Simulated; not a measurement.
# A hop: V_Ga in AlGaN₂

A Ga vacancy in AlGaN₂ (P3m1), in a supercell of 72 atoms with charge −3. A path for a Ga atom between two relaxed sites was found by the nudged elastic band method with five images, the highest of which climbs to the saddle (PBEsol). Points are images; the line only guides the eye.

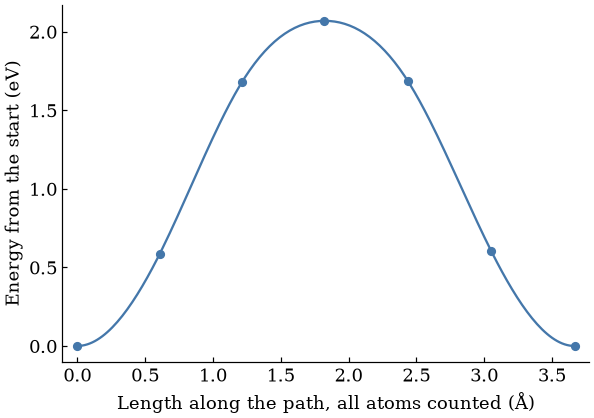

The barrier is 2.07 eV, the same both ways to within 0.01 eV. At the highest image the moving Ga atom is 1.80 Å from its nearest neighbour, an N atom, against 1.84 Å at the start. With an assumed attempt frequency of 10¹³ per second, that means practically no hops at 400 K. Charged cells stand in a uniform background. Whether AlGaN₂ takes this structure at room conditions isn't tested here.

Unless a measurement is named, the values are calculated.

Measured cost: 12 min on 4 threads of Arm Neoverse V2, shared host (nudged elastic band, PBEsol, Al18Ga17N36, 71 atoms, charge -3, k-mesh 1×1×1, cutoff 420 eV).
